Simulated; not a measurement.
# Zr5TiC6: what a guessed cell relaxes into, part 2 of 3

The task: take a trial cell of Zr5TiC6 to zero force and stress.

DFT PBE, scalar-relativistic, plane waves, PAW.

## Step 3: A loose first relaxation

input.yaml reads:

```yaml
crystal:
  lattice:
    - [3.45987966, 0.0, 0.0]
    - [0.0, 3.45987966, 0.0]
    - [0.0, 0.0, 14.67902622]
  atoms:
    - { symbol: Zr, position: [0.0, 0.0, 0.66666667] }
    - { symbol: Zr, position: [0.0, 0.0, 0.33333333] }
    - { symbol: Zr, position: [0.5, 0.5, 0.16666667] }
    - { symbol: Zr, position: [0.0, 0.0, 0.0] }
    - { symbol: Zr, position: [0.5, 0.5, 0.83333333] }
    - { symbol: Ti, position: [0.5, 0.5, 0.5] }
    - { symbol: C, position: [0.0, 0.0, 0.5] }
    - { symbol: C, position: [0.5, 0.5, 0.33333333] }
    - { symbol: C, position: [0.0, 0.0, 0.16666667] }
    - { symbol: C, position: [0.5, 0.5, 0.0] }
    - { symbol: C, position: [0.0, 0.0, 0.83333333] }
    - { symbol: C, position: [0.5, 0.5, 0.66666667] }
basis:
  ecutwfc: 420
kpoints:
  mp_grid: { grid: [6, 6, 2] }
hamiltonian:
  xc: pbe
scf:
  occupations: { method: gaussian, width: 0.1 }
  lower_state_search: "off"
output:
  forces: true
  stress: true
  eigenvalues: true
relax:
  adjacent_minimum: "off"
  f_tol: 0.04
  max_steps: 70
  cell: { stress_tol: 0.4 }
```

Run with:

```
$ dft run input.yaml --threads 1 --pin off --max-ram 2560MiB --backend cpu --events-out ev --progress --plain --runs-dir out
```

Standard output:

```text
Warning: RAYON_NUM_THREADS=1 ignored (pool sized by the plan → 1); use --threads N
Engine: dft, x86_64-unknown-linux-gnu
Pseudopotentials: kind: paw
Pseudopotential: Zr, paw, valence charge 12, recommended cutoff 420 eV (normal), Zr.paw
Pseudopotential: Ti, paw, valence charge 12, recommended cutoff 420 eV (normal), Ti.paw
Pseudopotential: C, paw, valence charge 4, recommended cutoff 420 eV (normal), C.paw
Functional definition: PBE
  parameter kappa = 0.804
  parameter beta = 0.06672455060314922
  exchange = pbe_x(kappa = kappa, mu = beta*pi^2/3)
  correlation = pbe_c(beta = beta)
Crystal: 12 atoms, lattice volume = 175.719 Å³
Basis set: ecut = 420 eV, 3421 PW (Γ), exchange–correlation on 48×48×200 points (8 copies of the dense FFT grid, shifted against one another)
Bands: 60, of which v1, the nominal top of the filled ones, is band 48 counted from 1 (47 counted from 0)
Symmetry: 16 space group operations
Space group: P4/mmm (ITA 123), of the structure as read, at distance tolerance 5.6e-5 Å
k-points: 20 of 72
Non-local potential: Zr, projectors of the file, l = 0: 3, l = 1: 2, l = 2: 2, l = 3: 2
Non-local potential: Ti, projectors of the file, l = 0: 3, l = 1: 2, l = 2: 3, l = 3: 1
Non-local potential: C, projectors of the file, l = 0: 2, l = 1: 2, l = 2: 1
PAW form: soft (Blöchl's): semilocal exchange-correlation on the pseudo side does not see the compensation charge
PAW one-centre angular grid: Zr, 590 points (default); XC on 64 Gauss nodes
PAW one-centre angular grid: Ti, 590 points (default); XC on 64 Gauss nodes
PAW one-centre angular grid: C, 110 points (default); XC on 64 Gauss nodes
Initial density: superposition of atomic densities (neutral atoms: chi_scale 0, normalization atom), corrected by the library's trained network
Initial wavefunctions: pseudopotential atomic-orbital guess
Functional: x = pbe(κ = 0.804, μ = 0.2195149727645171), c = pbe(β = 0.06672455060314922)
SCF iter   1: F=—  HF=-24932.114372 eV  |F-HF|=—  |Δ(HF+E_count)|=         —  Δρ=4.75e-3  dr2=3.84e-1  ethr=1.77e-3  ⟨swp⟩=4.0  Hψ=4393  notcnv=0
preconditioner: auto → Kerker (q_TF=auto, 2.467 Å⁻¹)  [metal: Δε(μ)=0.089 eV  Ē_g=6.166 eV  σ=0.100 eV  W_gap=0.41  n_scr=38 (ndim 8)  ℏωp=19.4 eV  f_vac=0.000  D(μ)=1.81/eV (n_scr^D=6)]
SCF iter   2: F=—  HF=-24932.101649 eV  |F-HF|=—  |Δ(HF+E_count)|=   1.27e-2  Δρ=2.60e-3  dr2=1.88e-1  ethr=4.00e-4  ⟨swp⟩=1.0  Hψ=1380  notcnv=0  defer=3
SCF iter   3: F=—  HF=-24932.092545 eV  |F-HF|=—  |Δ(HF+E_count)|=   9.10e-3  Δρ=6.04e-4  dr2=1.65e-2  ethr=1.95e-4  ⟨swp⟩=1.2  Hψ=1107  notcnv=0  defer=3
SCF iter   4: F=—  HF=-24932.091554 eV  |F-HF|=—  |Δ(HF+E_count)|=   9.90e-4  Δρ=2.66e-4  dr2=7.59e-4  ethr=1.72e-5  ⟨swp⟩=1.3  Hψ=1107  notcnv=0  defer=3
SCF iter   5: F=—  HF=-24932.091498 eV  |F-HF|=—  |Δ(HF+E_count)|=   5.66e-5  Δρ=7.89e-5  dr2=3.45e-5  ethr=7.90e-7  ⟨swp⟩=1.9  Hψ=1154  notcnv=0  defer=3
SCF iter   6: F=—  HF=-24932.091610 eV  |F-HF|=—  |Δ(HF+E_count)|=   1.13e-4  Δρ=2.54e-5  dr2=1.80e-6  ethr=3.60e-8  ⟨swp⟩=2.0  Hψ=1599  notcnv=0  defer=22
SCF iter   7: F=-24932.091610 eV  HF=-24932.091610 eV  |F-HF|=1.87e-8  |Δ(HF+E_count)|=   7.16e-9  Δρ=5.11e-6  dr2=6.45e-8  ethr=1.04e-10  ⟨swp⟩=8.2  Hψ=5205  notcnv=0
SCF 1 converged in 7 iterations: F = -24932.091610 eV  dr2 = 6.45e-8
relax step   1: F+E_penalty+E_count = -24932.09161020 eV  Δ(F+E_penalty+E_count) = +0.000e0 eV  max|allowed force component| = 5.016e-1 eV/Å  Δτ_max = 0.0000 Å  P = -24.270 GPa  Ω = 175.719 Å³  (7 SCF iters, dr2 threshold 1.00e-7 eV, accepted)
Crystal: 12 atoms, lattice volume = 151.610 Å³
Basis set: ecut = 420 eV, 2983 PW (Γ), exchange–correlation on 48×48×200 points (8 copies of the dense FFT grid, shifted against one another)
Initial density: handed on by an earlier stage of this run
Initial wavefunctions: those handed on with the density
iter 1 solved again at ethr=2.34e-3 eV; its pass at ethr=3.10e-3 eV (dr2=2.25e0 eV) is discarded
SCF iter   1: F=—  HF=-24934.525567 eV  |F-HF|=—  |Δ(HF+E_count)|=         —  Δρ=2.57e-2  dr2=2.30e0  ethr=2.34e-3  ⟨swp⟩=1.1  Hψ=5766  notcnv=0
preconditioner: auto → Kerker (q_TF=auto, 2.528 Å⁻¹)  [metal: Δε(μ)=0.060 eV  Ē_g=15.440 eV  σ=0.100 eV  W_gap=0.31  n_scr=38 (ndim 8)  ℏωp=26.6 eV  f_vac=0.000  D(μ)=1.49/eV (n_scr^D=4)]
SCF iter   2: F=—  HF=-24934.299982 eV  |F-HF|=—  |Δ(HF+E_count)|=   2.26e-1  Δρ=1.02e-2  dr2=7.19e-1  ethr=2.34e-3  ⟨swp⟩=2.2  Hψ=1501  notcnv=0
SCF iter   3: F=—  HF=-24934.236763 eV  |F-HF|=—  |Δ(HF+E_count)|=   6.32e-2  Δρ=2.00e-3  dr2=1.17e-1  ethr=7.49e-4  ⟨swp⟩=2.4  Hψ=1480  notcnv=0  defer=2
SCF iter   4: F=—  HF=-24934.230661 eV  |F-HF|=—  |Δ(HF+E_count)|=   6.10e-3  Δρ=1.13e-3  dr2=1.38e-2  ethr=1.22e-4  ⟨swp⟩=2.1  Hψ=1473  notcnv=0  defer=21
SCF iter   5: F=—  HF=-24934.229356 eV  |F-HF|=—  |Δ(HF+E_count)|=   1.31e-3  Δρ=3.04e-4  dr2=1.48e-3  ethr=1.44e-5  ⟨swp⟩=2.0  Hψ=1320  notcnv=0  defer=21
SCF iter   6: F=—  HF=-24934.229268 eV  |F-HF|=—  |Δ(HF+E_count)|=   8.75e-5  Δρ=1.23e-4  dr2=3.64e-5  ethr=1.54e-6  ⟨swp⟩=1.7  Hψ=1176  notcnv=0  defer=21
SCF iter   7: F=—  HF=-24934.229228 eV  |F-HF|=—  |Δ(HF+E_count)|=   4.04e-5  Δρ=1.96e-5  dr2=1.50e-6  ethr=3.79e-8  ⟨swp⟩=2.0  Hψ=1594  notcnv=0  defer=20
SCF iter   8: F=-24934.229228 eV  HF=-24934.229228 eV  |F-HF|=3.84e-8  |Δ(HF+E_count)|=   1.15e-8  Δρ=5.42e-6  dr2=6.42e-8  ethr=1.25e-9  ⟨swp⟩=9.9  Hψ=4448  notcnv=0
SCF 2 converged in 8 iterations: F = -24934.229228 eV  dr2 = 6.42e-8
relax step   2: F+E_penalty+E_count = -24934.22922769 eV  Δ(F+E_penalty+E_count) = -2.138e0 eV  max|allowed force component| = 6.249e-1 eV/Å  Δτ_max = 0.0319 Å  P = +0.230 GPa  Ω = 151.610 Å³  energy of the carried Pulay correction = +2.984e-2 eV  (8 SCF iters, dr2 threshold 1.20e-6 eV, accepted)
Crystal: 12 atoms, lattice volume = 151.279 Å³
Basis set: ecut = 420 eV, 2967 PW (Γ), exchange–correlation on 48×48×200 points (8 copies of the dense FFT grid, shifted against one another)
iter 1 solved again at ethr=2.97e-4 eV; its pass at ethr=3.10e-3 eV (dr2=2.86e-1 eV) is discarded
SCF iter   1: F=—  HF=-24934.334494 eV  |F-HF|=—  |Δ(HF+E_count)|=         —  Δρ=6.22e-3  dr2=2.94e-1  ethr=2.97e-4  ⟨swp⟩=1.1  Hψ=4770  notcnv=0
preconditioner: auto → Resta (q_TF=auto, 2.529 Å⁻¹)  ε∞=4.0  [insulator: Δε(μ)=0.144 eV  Ē_g=15.290 eV  σ=0.100 eV  W_gap=0.68  n_scr=38 (ndim 8)  ℏωp=26.7 eV  f_vac=0.000  D(μ)=1.24/eV (n_scr^D=4)  ε∞_Penn≈4.0]
SCF iter   2: F=—  HF=-24934.310994 eV  |F-HF|=—  |Δ(HF+E_count)|=   2.35e-2  Δρ=2.75e-3  dr2=1.52e-2  ethr=2.97e-4  ⟨swp⟩=1.5  Hψ=1226  notcnv=0
preconditioner: auto → Kerker (q_TF=auto, 2.529 Å⁻¹)  [metal: Δε(μ)=0.101 eV  Ē_g=15.306 eV  σ=0.100 eV  W_gap=0.47  n_scr=38 (ndim 8)  ℏωp=26.7 eV  f_vac=0.000  D(μ)=1.11/eV (n_scr^D=4)]
SCF iter   3: F=—  HF=-24934.308187 eV  |F-HF|=—  |Δ(HF+E_count)|=   2.81e-3  Δρ=1.03e-3  dr2=3.69e-3  ethr=1.59e-5  ⟨swp⟩=2.0  Hψ=1429  notcnv=0
SCF iter   4: F=—  HF=-24934.307755 eV  |F-HF|=—  |Δ(HF+E_count)|=   4.32e-4  Δρ=2.81e-4  dr2=8.72e-4  ethr=3.84e-6  ⟨swp⟩=1.9  Hψ=1445  notcnv=0
SCF iter   5: F=—  HF=-24934.307654 eV  |F-HF|=—  |Δ(HF+E_count)|=   1.00e-4  Δρ=6.14e-5  dr2=1.85e-5  ethr=9.09e-7  ⟨swp⟩=1.8  Hψ=1241  notcnv=0
SCF iter   6: F=-24934.307652 eV  HF=-24934.307653 eV  |F-HF|=2.44e-7  |Δ(HF+E_count)|=   1.79e-6  Δρ=1.20e-5  dr2=3.91e-7  ethr=1.25e-9  ⟨swp⟩=5.8  Hψ=5158  notcnv=0
SCF 3 converged in 6 iterations: F = -24934.307652 eV  dr2 = 3.91e-7
relax step   3: F+E_penalty+E_count = -24934.30765243 eV  Δ(F+E_penalty+E_count) = -7.842e-2 eV  max|allowed force component| = 2.649e-1 eV/Å  Δτ_max = 0.0748 Å  P = +0.558 GPa  Ω = 151.279 Å³  energy of the carried Pulay correction = +3.028e-2 eV  (6 SCF iters, dr2 threshold 1.20e-6 eV, accepted)
[... 12 lines left out ...]
relax step   4: F+E_penalty+E_count = -24934.31484510 eV  Δ(F+E_penalty+E_count) = -7.193e-3 eV  max|allowed force component| = 1.261e-1 eV/Å  Δτ_max = 0.0271 Å  P = +0.058 GPa  Ω = 151.674 Å³  energy of the carried Pulay correction = +2.975e-2 eV  (7 SCF iters, dr2 threshold 1.20e-6 eV, accepted)
[... 10 lines left out ...]
relax step   5: F+E_penalty+E_count = -24934.31636025 eV  Δ(F+E_penalty+E_count) = -1.515e-3 eV  max|allowed force component| = 5.499e-3 eV/Å  Δτ_max = 0.0081 Å  P = +0.025 GPa  Ω = 151.675 Å³  energy of the carried Pulay correction = +2.975e-2 eV  (6 SCF iters, dr2 threshold 9.93e-7 eV, accepted)
Basis set: ecut = 420 eV, 2975 PW (Γ), exchange–correlation on 48×48×192 points (8 copies of the dense FFT grid, shifted against one another)
Initial wavefunctions: pseudopotential atomic-orbital guess (no wavefunctions were taken with the density)
iter 1 solved again at ethr=5.34e-8 eV; its pass at ethr=3.10e-3 eV (dr2=5.13e-5 eV) is discarded
SCF iter   1: F=—  HF=-24934.300918 eV  |F-HF|=—  |Δ(HF+E_count)|=         —  Δρ=3.56e-4  dr2=3.16e-5  ethr=5.34e-8  ⟨swp⟩=3.2  Hψ=7654  notcnv=0
preconditioner: auto → Kerker (q_TF=auto, 2.528 Å⁻¹)  [metal: Δε(μ)=0.085 eV  Ē_g=15.313 eV  σ=0.100 eV  W_gap=0.39  n_scr=38 (ndim 8)  ℏωp=26.6 eV  f_vac=0.000  D(μ)=1.06/eV (n_scr^D=4)]
SCF iter   2: F=—  HF=-24934.300938 eV  |F-HF|=—  |Δ(HF+E_count)|=   2.02e-5  Δρ=1.88e-4  dr2=6.79e-6  ethr=3.29e-8  ⟨swp⟩=2.0  Hψ=1666  notcnv=0
SCF iter   3: F=—  HF=-24934.300959 eV  |F-HF|=—  |Δ(HF+E_count)|=   2.11e-5  Δρ=2.03e-5  dr2=1.58e-7  ethr=7.08e-9  ⟨swp⟩=2.0  Hψ=1678  notcnv=0
iter 4 did not close the SCF: its close was put off for the readings that it lacked (scf_convergence_deferred on its scf_iter line)
SCF iter   4: F=-24934.300959 eV  HF=-24934.300959 eV  |F-HF|=1.27e-9  |Δ(HF+E_count)|=   2.16e-7  Δρ=8.28e-7  dr2=1.92e-9  ethr=1.64e-10  ⟨swp⟩=2.0  Hψ=1677  notcnv=0
iter 5 did not close the SCF: its close was put off for the readings that it lacked (scf_convergence_deferred on its scf_iter line)
SCF iter   5: F=-24934.300959 eV  HF=-24934.300959 eV  |F-HF|=2.84e-10  |Δ(HF+E_count)|=  1.24e-10  Δρ=2.50e-7  dr2=3.51e-10  ethr=2.00e-12  ⟨swp⟩=2.0  Hψ=1467  notcnv=0
SCF iter   6: F=-24934.300959 eV  HF=-24934.300959 eV  |F-HF|=2.55e-11  |Δ(HF+E_count)|=  3.64e-11  Δρ=8.13e-8  dr2=3.60e-11  ethr=1.00e-12  ⟨swp⟩=2.5  Hψ=2933  notcnv=0
SCF 6 converged in 6 iterations: F = -24934.300959 eV  dr2 = 3.60e-11
relax step   6: F+E_penalty+E_count = -24934.30095944 eV  Δ(F+E_penalty+E_count) = +1.540e-2 eV  max|allowed force component| = 5.274e-3 eV/Å  Δτ_max = 0.0000 Å  P = -0.147 GPa  Ω = 151.675 Å³  stress off target by 1.55e-1 GPa  SCF on the basis re-selected at this cell (its energy is not comparable with the rows above)  (6 SCF iters)
basis re-selected at this cell: Δ(F+E_penalty+E_count) = +1.540e-2 eV, ΔP = -0.172 GPa vs the last step (what re-selecting the basis moved, of the pressure what is left beyond the Pulay correction that the steps carried, after the strain that the cell walked since its last selection, with what the two solves' SCF thresholds leave and, on support functions, any second-order correction that the steps lacked; it is no measure of the basis error at this ecutwfc). The dense FFT grid was sized anew with the basis: this SCF ran on 24×24×96 points, the steps before it on 24×24×100, so part of this shift can come from that change (see relax.cell in the input reference). This SCF's stress stands 1.55e-1 GPa from its target on what of the cell is left free (relax.cell.stress_tol is 4.00e-1 GPa) and its largest allowed force component is 5.27e-3 eV/Å (relax.f_tol is 4.00e-2 eV/Å): within both
SCF converged after 6 iterations
Free energy (F): -24934.300959 eV
Harris-Foulkes:  -24934.300959 eV  (|F-HF|=2.55e-11)
Internal energy: -24934.295681 eV  (E = F + TS)
E sigma→0 (E₀):  -24934.298320 eV
Entropy (-TS):   -0.005278 eV (-0.440 meV/atom)
Fermi energy:    14.640427 eV
--- Per-component energies (eV) ---
  E_band       = -371.416765
  E_kinetic    = 2472.405246
  E_local      = -3849.089796  (includes V_loc(G=0)·N_el)
  E_nonlocal   = 554.162919
  E_hartree    = 1249.777455
  E_xc         = -1203.735706
  E_vxc        = -1446.818487  (∫ρ·V_xc dr)
  E_paw        = -16404.840732  (= ΣΔE_a)
  E_vpaw       = -601.631871  (= ΣTr[D̂ρ^β])
  E_aug_tail   = 0.000299  (compensation charges beyond the density's cutoff)
  E_ewald      = -7752.975367
  E_smearing   = -0.005278  (= −TS)
  E_closure    = -0.000000  (closes the sum)
  Σ components = -24934.300959   (vs F -24934.300959, Δ=0.00e0)
--- Forces (eV/Å), atoms counted from 1 ---
  atom   1  Zr     0.00000000     0.00000000     0.00253287
  atom   2  Zr     0.00000000     0.00000000    -0.00253287
  atom   3  Zr    -0.00000000     0.00000000    -0.00527445
  atom   4  Zr     0.00000000     0.00000000     0.00000000
  atom   5  Zr    -0.00000000     0.00000000     0.00527445
  atom   6  Ti     0.00000000     0.00000000     0.00000000
  atom   7  C      0.00000000     0.00000000     0.00000000
  atom   8  C      0.00000000     0.00000000    -0.00103860
  atom   9  C     -0.00000000     0.00000000    -0.00120332
  atom  10  C      0.00000000    -0.00000000     0.00000000
  atom  11  C     -0.00000000     0.00000000     0.00120332
  atom  12  C      0.00000000     0.00000000     0.00103860
  max |Σ_I F_I| component: 2.17e-19 eV/Å
--- Stress (GPa, compression-positive) ---
       -0.142371       0.000000       0.000000
        0.000000      -0.142371       0.000000
        0.000000       0.000000      -0.155293
  P = ⅓ Tr σ = -0.1467 GPa (-1.467 kbar)
--- Band table (eV; the first three rows and the last of 20) ---
  k-point 0: bands = ["-42.2756", "-33.4065", "-33.3775", "-33.3062", "-33.2542", "-33.2511", "-18.4861", "-18.4861", "-18.4582", "-11.8295", "-11.6953", "-11.4764", "-11.3767", "-11.3767", "-11.3188", "-11.3163", "-11.3163", "-11.2120", "-11.2120", "-11.1760", "-11.1521", "-11.1521", "-11.1236", "-11.1236", "3.2441", "3.9624", "3.9744", "4.5135", "4.6132", "4.8987", "11.3495", "11.3975", "12.3695", "12.4157", "12.4631", "12.9361", "13.4270", "13.5263", "14.1548", "14.1548", "14.2945", "14.2945", "14.4751", "14.4751", "14.5246", "14.5246", "14.7408", "14.7408", "14.7670", "14.7951", "15.6671", "15.6762", "15.6762", "15.6815", "15.6815", "15.6855", "16.2349", "17.0280", "17.5788", "17.5788"]
  k-point 1: bands = ["-42.2756", "-33.4065", "-33.3774", "-33.3063", "-33.2541", "-33.2512", "-18.4861", "-18.4861", "-18.4582", "-11.8325", "-11.6852", "-11.4946", "-11.3768", "-11.3768", "-11.3162", "-11.3162", "-11.3007", "-11.2121", "-11.2121", "-11.1830", "-11.1520", "-11.1520", "-11.1236", "-11.1236", "3.4075", "3.4975", "4.4330", "4.4929", "4.5448", "4.8331", "11.3394", "11.4359", "11.9877", "12.0721", "13.0211", "13.1355", "14.0596", "14.0875", "14.0904", "14.1226", "14.1226", "14.1877", "14.2507", "14.2507", "14.5570", "14.5570", "14.6420", "14.6420", "14.8586", "14.8586", "14.9715", "14.9715", "15.3903", "15.4203", "16.2349", "16.5521", "16.5521", "16.9054", "16.9054", "17.6646"]
  k-point 2: bands = ["-42.2733", "-33.3901", "-33.3657", "-33.3002", "-33.2471", "-33.2453", "-18.5157", "-18.4823", "-18.4555", "-11.7954", "-11.7191", "-11.5876", "-11.4927", "-11.4119", "-11.3550", "-11.3446", "-11.2915", "-11.2717", "-11.2674", "-11.1959", "-11.1950", "-11.1605", "-11.1425", "-11.1211", "3.6405", "4.3422", "4.3610", "4.8309", "4.9677", "5.1761", "11.0754", "11.1361", "12.0173", "12.0531", "12.2796", "12.3538", "12.5810", "12.6112", "13.0667", "13.1393", "13.3828", "13.4157", "13.4800", "13.5218", "13.7399", "13.7677", "14.0389", "14.3015", "15.2294", "15.4145", "15.4364", "15.8405", "16.0418", "16.0816", "16.6881", "16.8173", "17.1068", "17.1553", "17.4647", "17.9035"]
  k-point 19: bands = ["-42.2578", "-33.2923", "-33.2922", "-33.2574", "-33.1893", "-33.1891", "-18.5841", "-18.5841", "-18.4346", "-11.8426", "-11.8426", "-11.7501", "-11.7501", "-11.6087", "-11.6087", "-11.5117", "-11.5117", "-11.4511", "-11.4511", "-11.4465", "-11.4358", "-11.4180", "-11.3685", "-11.3512", "4.5943", "4.6141", "4.6197", "4.7982", "5.0770", "5.5476", "11.5455", "11.5455", "12.0171", "12.0188", "12.4144", "12.4144", "12.4665", "12.4665", "12.6067", "12.6067", "12.7012", "12.7012", "12.8117", "12.8117", "13.7197", "13.7498", "13.8875", "14.0433", "15.2954", "15.2954", "15.3392", "15.3392", "17.3113", "17.5060", "17.5060", "17.9879", "18.0627", "18.1166", "18.1166", "19.2461"]
--- Relaxed structure (5 steps of the walk, 5 accepted, 1 SCFs on fresh bases) ---
  F+E_penalty+E_count = -24934.30095944 eV   max|allowed force component| = 5.274e-3 eV/Å   (the final SCF, on the basis selected at the relaxed cell)
  cell:  # Å, volume = 151.6751 Å³
    - [3.2981633615172434, -3.3459614465706173e-35, 0.0]
    - [-3.3459614465706173e-35, 3.2981633615172434, 0.0]
    - [0.0, 0.0, 13.94344072208329]
  atoms:
    - { symbol: Zr, position: [-7.025759612553764e-34, 4.4076908861818074e-36, 0.6604952792328161] }
    - { symbol: Zr, position: [-2.0418979105307807e-33, 4.6251309298988953e-36, 0.3395047207671841] }
    - { symbol: Zr, position: [0.5, 0.5, 0.16975081662455227] }
    - { symbol: Zr, position: [-9.178416045352936e-34, -5.095798024528176e-35, 7.75536649398927e-20] }
    - { symbol: Zr, position: [0.5, 0.5, 0.8302491833754477] }
    - { symbol: Ti, position: [0.5, 0.5, 0.5] }
    - { symbol: C, position: [-1.8082585835567695e-33, -1.9009242821875352e-34, 0.5] }
    - { symbol: C, position: [0.5, 0.5, 0.34143065227967345] }
    - { symbol: C, position: [-1.6258263868781327e-33, 2.2391341501858224e-34, 0.1691036678729739] }
    - { symbol: C, position: [0.5, 0.5, 7.75536649398927e-20] }
    - { symbol: C, position: [-9.735062557268682e-34, -2.247741151916291e-34, 0.8308963321270261] }
    - { symbol: C, position: [0.5, 0.5, 0.6585693477203264] }
```

Run time: 31 s. Hardware: 1 thread of AMD EPYC 9R45 (Zen 5), shared host; peak memory 0.55 GiB.

The steps of the relaxation:

```
step  energy from step 1 (eV/cell)  largest force component (eV/Å)  pressure (GPa)  volume (Å³)
   1                        0.0000                          0.5016          -24.27       175.72
   2                       -2.1376                          0.6249            0.23       151.61
   3                       -2.2160                          0.2649            0.56       151.28
   4                       -2.2232                          0.1261            0.06       151.67
   5                       -2.2248                          0.0055            0.03       151.68
   6                       -2.2093                          0.0053           -0.15       151.68
```

Step 1 is the start. Step 6 repeats the geometry before it on a plane-wave basis chosen anew for that cell, so its energy need not be comparable with the rows above.

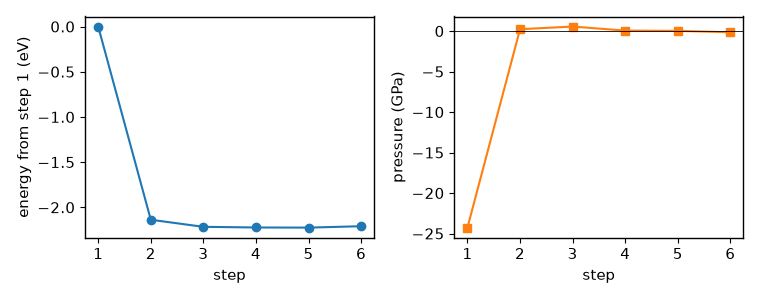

Energy and pressure along the relaxation.

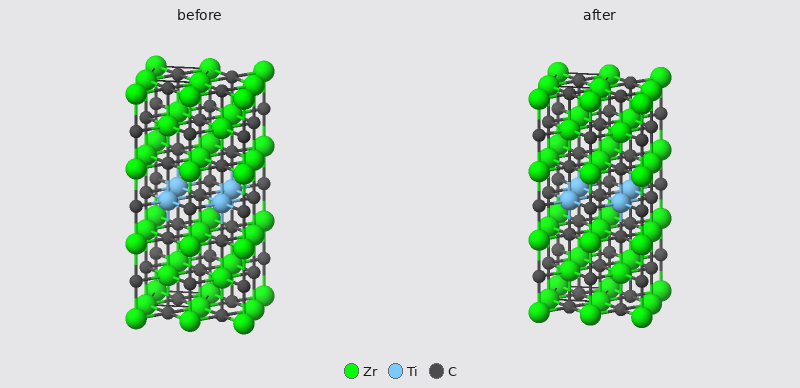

The structure before (left) and after (right) the relaxation, drawn at the same scale.

|  | before | after | change |
| --- | --- | --- | --- |
| a (Å) | 3.460 | 3.298 | -4.7 % |
| b (Å) | 3.460 | 3.298 | -4.7 % |
| c (Å) | 14.679 | 13.943 | -5.0 % |
| volume (Å³/atom) | 14.64 | 12.64 | -13.7 % |
| shortest distance (Å) | 2.447 | 2.211 | -9.6 % |
| space group (0.01 Å) | P4/mmm | P4/mmm | same |

The run keeps the 16 symmetry operations of the start, so it could not have lowered the symmetry.

(Part 2 of 3 ends here.)
